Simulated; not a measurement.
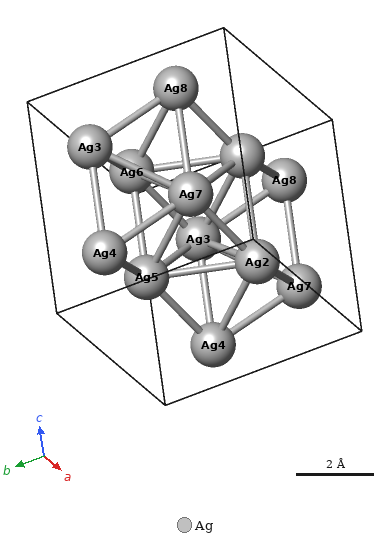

The input geometry (ball-and-stick view of the cell of the calculation, seen at an oblique angle; atoms are numbered from 1 in the order of the input). Near neighbours in the crystal (not all of them lie inside the picture): Ag has 12 Ag at 2.93 to 2.94 Å.

Ag: single-point calculation

System: Ag (P6₃/mmc, 8 atoms in the cell).
Method: DFT, PBE, plane waves, PAW, no spin polarisation.

The structure derives from an entry of the Crystallography Open Database. Figures and captions count atoms from 1; the log counts them from 0 in places.

### Input file
```yaml
crystal:
  lattice:
    - [1.4670885098, 2.5410718382, 4.7990779179]
    - [1.4670885098, 2.5410718382, -4.7990779179]
    - [-5.8683540393, 0.0, 0.0]
  atoms:
    - { symbol: Ag, position: [0.4583333333, 0.2083333333, 0.6666666667] }
    - { symbol: Ag, position: [0.4583333333, 0.2083333333, 0.1666666667] }
    - { symbol: Ag, position: [0.9583333333, 0.7083333333, 0.6666666667] }
    - { symbol: Ag, position: [0.9583333333, 0.7083333333, 0.1666666667] }
    - { symbol: Ag, position: [0.5416666667, 0.7916666667, 0.3333333333] }
    - { symbol: Ag, position: [0.5416666667, 0.7916666667, 0.8333333333] }
    - { symbol: Ag, position: [0.0416666667, 0.2916666667, 0.3333333333] }
    - { symbol: Ag, position: [0.0416666667, 0.2916666667, 0.8333333333] }
basis:
  ecutwfc: "350 eV"
kpoints:
  mp_grid: { grid: [8, 8, 8] }
hamiltonian:
  xc: pbe
scf:
  occupations: { method: gaussian, width: 0.15 }
output:
  forces: true
  eigenvalues: true
  stress: true
```

Launched with:
```bash
dft run input.yaml --threads 2 --pin off --max-ram 5120MiB --backend cpu --events-out ev --progress --plain --runs-dir out
```

### What the program printed
```
Warning: basis.ecutwfc = 350 eV is below the records' recommended 420 eV, and the density's cutoff is lower with it unless basis.ecutrho_ratio is high enough to keep the records' density cutoff: compare with a run at a higher cutoff
Engine: dft, x86_64-unknown-linux-gnu
Pseudopotentials: kind: paw
Pseudopotential: Ag, paw, valence charge 19, recommended cutoff 420 eV (normal), Ag.paw
Functional definition: PBE
  parameter kappa = 0.804
  parameter beta = 0.06672455060314922
  exchange = pbe_x(kappa = kappa, mu = beta*pi^2/3)
  correlation = pbe_c(beta = beta)
Crystal: 8 atoms, lattice volume = 143.127 Å³
Basis set: ecut = 350 eV, 2125 PW (Γ), exchange–correlation on 72×72×72 points (8 copies of the dense FFT grid, shifted against one another)
Bands: 92, of which v1, the nominal top of the filled ones, is band 76 counted from 1 (75 counted from 0)
Symmetry: 32 space group operations
Space group: P63/mmc (ITA 194), of the structure as read, at distance tolerance 5.2e-5 Å
k-points: 95 of 512
Non-local potential: Ag, projectors of the file, l = 0: 3, l = 1: 2, l = 2: 2, l = 3: 1
PAW form: soft (Blöchl's): semilocal exchange-correlation on the pseudo side does not see the compensation charge
PAW one-centre angular grid: Ag, 590 points (default); XC on 64 Gauss nodes
Initial density: superposition of atomic densities (neutral atoms: chi_scale 0, normalization atom), corrected by the library's trained network
Initial wavefunctions: pseudopotential atomic-orbital guess
Functional: x = pbe(κ = 0.804, μ = 0.2195149727645171), c = pbe(β = 0.06672455060314922)
SCF iter   1: F=—  HF=-60724.362151 eV  |F-HF|=—  |Δ(HF+E_count)|=         —  Δρ=1.35e-3  dr2=6.51e-4  ethr=1.77e-3  ⟨swp⟩=4.5  Hψ=25673  notcnv=0  defer=147
preconditioner: auto → Kerker (q_TF=auto, 2.756 Å⁻¹)  [metal: Δε(μ)=0.047 eV  Ē_g=10.639 eV  σ=0.150 eV  W_gap=0.18  n_scr=46 (ndim 8)  ℏωp=29.1 eV  f_vac=0.000  D(μ)=2.43/eV (n_scr^D=12)]
SCF iter   2: F=—  HF=-60724.365521 eV  |F-HF|=—  |Δ(HF+E_count)|=   3.37e-3  Δρ=8.09e-4  dr2=2.75e-4  ethr=4.29e-7  ⟨swp⟩=2.8  Hψ=18351  notcnv=0  defer=153
SCF iter   3: F=—  HF=-60724.366103 eV  |F-HF|=—  |Δ(HF+E_count)|=   5.83e-4  Δρ=7.63e-5  dr2=3.80e-6  ethr=1.81e-7  ⟨swp⟩=2.0  Hψ=12011  notcnv=0  defer=153
SCF iter   4: F=—  HF=-60724.366070 eV  |F-HF|=—  |Δ(HF+E_count)|=   3.37e-5  Δρ=2.49e-5  dr2=6.50e-7  ethr=2.50e-9  ⟨swp⟩=2.0  Hψ=12051  notcnv=0  defer=153
iter 5 did not close the SCF: its close was put off for the readings that it lacked (scf_convergence_deferred on its scf_iter line)
SCF iter   5: F=-60724.366070 eV  HF=-60724.366070 eV  |F-HF|=1.05e-8  |Δ(HF+E_count)|=   3.67e-7  Δρ=6.16e-6  dr2=6.76e-8  ethr=4.27e-10  ⟨swp⟩=2.0  Hψ=11908  notcnv=0  defer=153
SCF iter   6: F=-60724.366070 eV  HF=-60724.366070 eV  |F-HF|=1.88e-9  |Δ(HF+E_count)|=   1.32e-9  Δρ=2.25e-6  dr2=5.10e-9  ethr=4.45e-11  ⟨swp⟩=7.2  Hψ=37248  notcnv=0
SCF 1 converged in 6 iterations: F = -60724.366070 eV  dr2 = 5.10e-9
  greatest PAW one-centre occupation: 1.000 electrons in one spin orbital (limit 2), on the Ag atom at site 7 (counted from 0), in its partial waves of l = 0
```

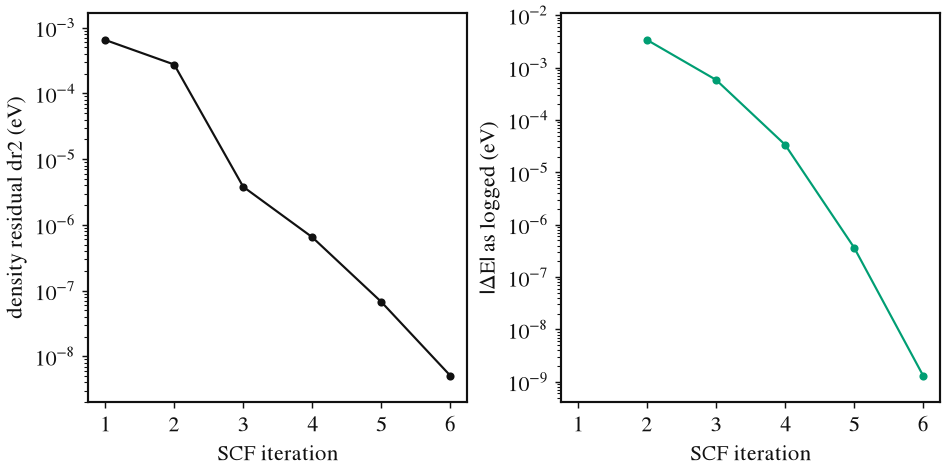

Convergence of the self-consistent field: density residual dr2 and size of the energy change against the SCF iteration. The residual falls at every step.

```
SCF converged after 6 iterations
Free energy (F): -60724.366070 eV
Harris-Foulkes:  -60724.366070 eV  (|F-HF|=1.88e-9)
Internal energy: -60724.338718 eV  (E = F + TS)
E sigma→0 (E₀):  -60724.352394 eV
Entropy (-TS):   -0.027353 eV (-3.419 meV/atom)
Fermi energy:    16.280240 eV
--- Per-component energies (eV) ---
  E_band       = -2012.865328
  E_kinetic    = 4217.255696
  E_local      = -18152.260374  (includes V_loc(G=0)·N_el)
  E_nonlocal   = 639.960421
  E_hartree    = 8226.631154
  E_xc         = -1477.913032
  E_vxc        = -1877.719196  (∫ρ·V_xc dr)
  E_paw        = -31216.644479  (= ΣΔE_a)
  E_vpaw       = -3293.361133  (= ΣTr[D̂ρ^β])
  E_aug_tail   = 0.005819  (compensation charges beyond the density's cutoff)
  E_ewald      = -22961.373922
  E_smearing   = -0.027353  (= −TS)
  E_closure    = -0.000000  (closes the sum)
  Σ components = -60724.366070   (vs F -60724.366070, Δ=0.00e0)
--- Forces (eV/Å), atoms counted from 1 ---
  atom   1  Ag     0.00117170    -0.00067648    -0.00000000
  atom   2  Ag     0.00117170    -0.00067648    -0.00000000
  atom   3  Ag     0.00117170    -0.00067648    -0.00000000
  atom   4  Ag     0.00117170    -0.00067648    -0.00000000
  atom   5  Ag    -0.00117170     0.00067648     0.00000000
  atom   6  Ag    -0.00117170     0.00067648     0.00000000
  atom   7  Ag    -0.00117170     0.00067648     0.00000000
  atom   8  Ag    -0.00117170     0.00067648     0.00000000
  max |Σ_I F_I| component: 1.21e-17 eV/Å
--- Stress (GPa, compression-positive) ---
       -0.110873      -0.011768       0.000000
       -0.011768      -0.124461       0.000000
        0.000000       0.000000       0.222801
  P = ⅓ Tr σ = -0.0042 GPa (-0.042 kbar)
--- Band table (eV; the first three rows and the last of 95) ---
  k-point 0: bands = ["-75.5363", "-75.5230", "-75.5228", "-75.5205", "-75.5205", "-75.5205", "-75.5205", "-75.5183", "-39.0770", "-39.0731", "-39.0731", "-39.0731", "-39.0731", "-39.0658", "-39.0469", "-39.0200", "-38.9950", "-38.9809", "-38.9809", "-38.9809", "-38.9809", "-38.9794", "-38.9794", "-38.9794", "-38.9794", "-38.9758", "-38.9636", "-38.9634", "-38.9632", "-38.9429", "-38.9427", "-38.9426", "8.8644", "10.2009", "10.2674", "10.3215", "10.3215", "10.3215", "10.3215", "10.5836", "10.6004", "10.9234", "10.9234", "10.9234", "10.9234", "11.6729", "11.6829", "11.7652", "11.7653", "11.9833", "11.9834", "11.9873", "12.1712", "12.3135", "12.3136", "12.4516", "12.4516", "12.4516", "12.4516", "12.6167", "13.2084", "13.2084", "13.2084", "13.2084", "13.2456", "13.2457", "13.3684", "13.4166", "13.4468", "13.4468", "13.4468", "13.4468", "13.4956", "16.0090", "16.4242", "17.1118", "17.1118", "17.1118", "17.1118", "17.7473", "19.6232", "20.6264", "20.6264", "20.6264", "20.6264", "22.9635", "23.2386", "25.2624", "26.3745", "26.7300", "29.5321", "29.5321"]
  k-point 1: bands = ["-75.5359", "-75.5234", "-75.5227", "-75.5205", "-75.5205", "-75.5205", "-75.5205", "-75.5183", "-39.0754", "-39.0710", "-39.0710", "-39.0710", "-39.0710", "-39.0619", "-39.0430", "-39.0236", "-38.9938", "-38.9866", "-38.9866", "-38.9866", "-38.9866", "-38.9759", "-38.9759", "-38.9759", "-38.9759", "-38.9730", "-38.9673", "-38.9644", "-38.9628", "-38.9469", "-38.9434", "-38.9433", "8.9692", "10.2612", "10.2994", "10.3755", "10.3755", "10.3755", "10.3755", "10.5946", "10.6528", "10.9602", "10.9602", "10.9602", "10.9602", "11.6066", "11.7027", "11.8190", "11.8277", "11.9631", "12.0083", "12.0324", "12.1356", "12.2647", "12.2823", "12.3929", "12.3929", "12.3929", "12.3929", "12.5260", "13.0657", "13.1393", "13.1393", "13.1393", "13.1393", "13.2590", "13.3016", "13.3908", "13.3908", "13.3908", "13.3908", "13.4139", "13.4231", "15.3861", "16.3142", "17.1332", "17.1332", "17.1332", "17.1332", "18.9683", "19.6473", "20.8811", "20.8811", "20.8811", "20.8811", "22.3781", "22.6679", "26.1740", "26.9118", "26.9973", "28.6314", "28.6314"]
  k-point 2: bands = ["-75.5346", "-75.5252", "-75.5221", "-75.5205", "-75.5205", "-75.5205", "-75.5205", "-75.5186", "-39.0707", "-39.0655", "-39.0655", "-39.0655", "-39.0655", "-39.0507", "-39.0324", "-39.0319", "-38.9947", "-38.9947", "-38.9947", "-38.9947", "-38.9904", "-38.9783", "-38.9734", "-38.9734", "-38.9734", "-38.9734", "-38.9680", "-38.9668", "-38.9604", "-38.9584", "-38.9456", "-38.9454", "9.2723", "10.3852", "10.4201", "10.5191", "10.5191", "10.5191", "10.5191", "10.6099", "10.8082", "11.0706", "11.0706", "11.0706", "11.0706", "11.4953", "11.7603", "11.8739", "11.9750", "11.9926", "12.0362", "12.0693", "12.0932", "12.1740", "12.1988", "12.2449", "12.2449", "12.2449", "12.2449", "12.2607", "12.7247", "12.8362", "12.8362", "12.8362", "12.8362", "13.1128", "13.2266", "13.2918", "13.3801", "13.3801", "13.3801", "13.3801", "13.4048", "14.1316", "17.0584", "17.1770", "17.1770", "17.1770", "17.1770", "19.7274", "20.5921", "21.5452", "21.5932", "21.5932", "21.5932", "21.5932", "21.7643", "27.0681", "27.0681", "27.0681", "27.0681", "27.4367"]
  k-point 94: bands = ["-75.5251", "-75.5251", "-75.5251", "-75.5251", "-75.5228", "-75.5228", "-75.5183", "-75.5183", "-39.0435", "-39.0435", "-39.0363", "-39.0363", "-39.0300", "-39.0300", "-39.0300", "-39.0300", "-39.0201", "-39.0201", "-39.0052", "-39.0052", "-38.9865", "-38.9865", "-38.9789", "-38.9789", "-38.9789", "-38.9789", "-38.9756", "-38.9756", "-38.9661", "-38.9661", "-38.9661", "-38.9661", "10.7505", "10.7505", "10.7541", "10.7541", "10.7541", "10.7541", "10.9295", "10.9295", "11.0429", "11.0429", "11.2263", "11.2263", "11.2263", "11.2263", "11.5803", "11.5803", "11.5871", "11.5871", "12.0028", "12.0028", "12.1082", "12.1082", "12.1082", "12.1082", "12.1788", "12.1788", "12.2626", "12.2626", "12.2626", "12.2626", "12.7457", "12.7457", "12.9643", "12.9643", "12.9643", "12.9643", "13.2694", "13.2694", "13.3819", "13.3819", "14.0624", "14.0624", "14.0624", "14.0624", "15.7198", "15.7198", "21.5768", "21.5768", "22.1805", "22.1805", "22.5207", "22.5207", "22.9524", "22.9524", "26.9472", "26.9472", "26.9472", "26.9472", "28.3285", "28.3285"]
```

### Summary

| quantity | value |
| --- | --- |
| outcome | converged |
| space group (tolerance 0.01 Å) | P6₃/mmc (194) |
| electrons treated | 152 |
| free energy | −60724.3661 eV |
| Fermi energy | 16.280 eV |
| gap on the k-point mesh | none (metallic) |
| pressure | 0.00 GPa |
| largest force (length of the vector) | 0.001 eV/Å |
| hardware | 2 threads of Intel Xeon @ 2.50GHz (Skylake/Cascade Lake), 32 GiB of memory available, shared host |
| wall time | 28 s (CPU time 54 s) |
| peak memory | 0.89 GiB |

### Remarks

Settings chosen away from the usual ones: basis.ecutwfc set to 350 eV (from 420). These settings are looser than, or depart from, a standard set-up, so the numbers are not reference values for this system. The program warns: the cutoff is below the recommended one.
